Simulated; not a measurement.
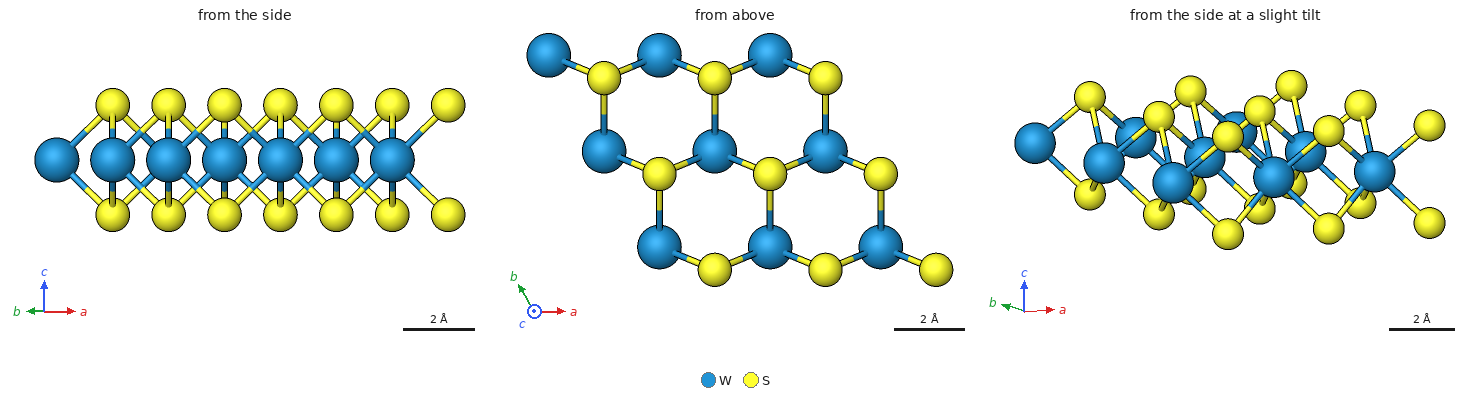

A ball-and-stick picture of a periodic sheet, seen from the side, from above and from the side at a slight tilt. The surface normal points up in side views; the vacuum is left out. 3×3 cells are drawn in the plane, with atoms at the edges repeated.

The cell holds 1 W, 2 S.

Which atoms form the outer planes?

The top face ends in S, the bottom face in S. The two faces are alike.

How thick is it?

About 3.1 Å from the lowest to the highest atom.

State the number of planes and their content from above.

Three planes: S / W / S.

What does the bonding look like?

The W atoms are each bonded to six S in a distorted trigonal prismatic arrangement at about 2.3 to 2.6 Å. The neighbours of S are three W in a trigonal pyramidal arrangement at about 2.3 to 2.6 Å. Not all metal-metal contacts are counted. The bonds build WS2 layers parallel to the surface.

It goes back to a structure listed in the Materials Project. The cell was then strained or its atoms displaced on purpose. An electronic-structure calculation with the program was run on it.

At this level of theory the run's own cell isn't at rest (forces up to 4.9 eV/Å), so its distances can differ from those at equilibrium, the more so the softer the solid.

Timing: the PBEsol single point behind this (3 atoms in its input) took 15 s (wall time) on one thread of Intel Xeon 6975P-C (Granite Rapids), with a peak memory of 0.51 GiB. Command: `dft run input.yaml --threads 1 --pin off --max-ram 2560MiB --backend cpu --events-out ev --progress --plain --runs-dir out`. The host was shared, and the program was a development build.
